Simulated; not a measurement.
# Majority and minority states of Fe₃Ge

Fe₃Ge in the cubic space group Pm3̄m; a = 3.661 Å. Calculated with the r²SCAN functional (a plane-wave cutoff of 500 eV and 10 × 10 × 10 k-points); the density of states was taken on 14 × 14 × 14 k-points. Moments: Fe 2.7 μB, all in one direction. Other orders can lie lower.

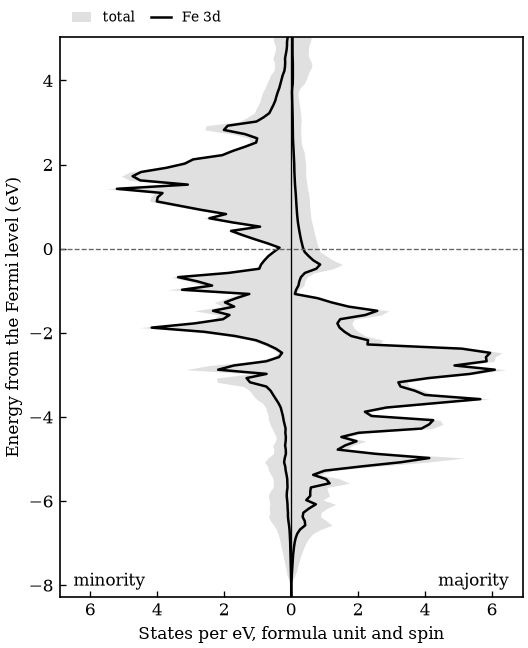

Filled majority states outnumber filled minority ones by 7.82 per formula unit: that is the net spin moment in μB. At the Fermi level the two spins have 0.82 (majority) and 0.41 (minority) states per eV and formula unit. Majority states prevail there. Averaged over filled and empty states, the Fe 3d states of the two spins are centred at −3.2 and 0.2 eV, an exchange splitting of 3.4 eV. r²SCAN tends to exaggerate moments in metals, and gives one to some in which none is measured.

The run says nothing on whether this crystal structure is the stable one.

Measured cost: 18 s on 4 threads of Intel Xeon Platinum 8488C (Sapphire Rapids), shared host (SCF, states at listed k-points, bands and DOS, r2SCAN, spin-polarised, Fe3Ge, 4 atoms, k-mesh 10×10×10, cutoff 500 eV, dense mesh 14×14×14).
